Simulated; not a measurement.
# Bands of HgSe along high-symmetry lines

HgSe in the cubic space group F4̄3m, a = 6.078 Å. The plot shows bands computed with PBE and spin–orbit coupling (a plane-wave cutoff of 420 eV and 12 × 12 × 12 k-points). Dots are the computed points. Zero is the Fermi level.

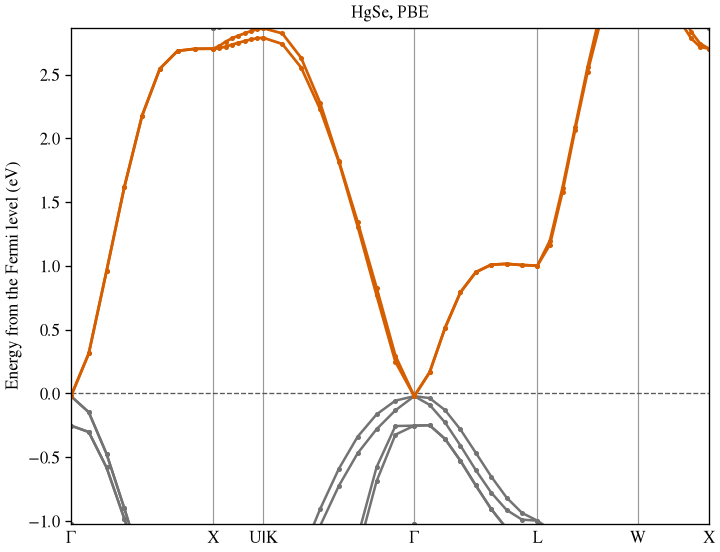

There is no gap: two bands pass through the Fermi level on the path. The lowest of them runs from −0.02 eV at Γ to 3.42 eV at W. Another, higher up, runs from −0.02 eV at Γ to 3.62 eV at W.

Run times and hardware (PBE, spin-orbit, HgSe, 2 atoms, k-mesh 12×12×12, cutoff 420 eV), all on 4 threads of AMD EPYC 9R14 (Zen 4), shared host:

| run | dense mesh | wall time |
| --- | --- | --- |
| SCF | – | 7.1 s |
| SCF, dense-mesh levels and bands, from a saved state | 16×16×16 | 22 s |
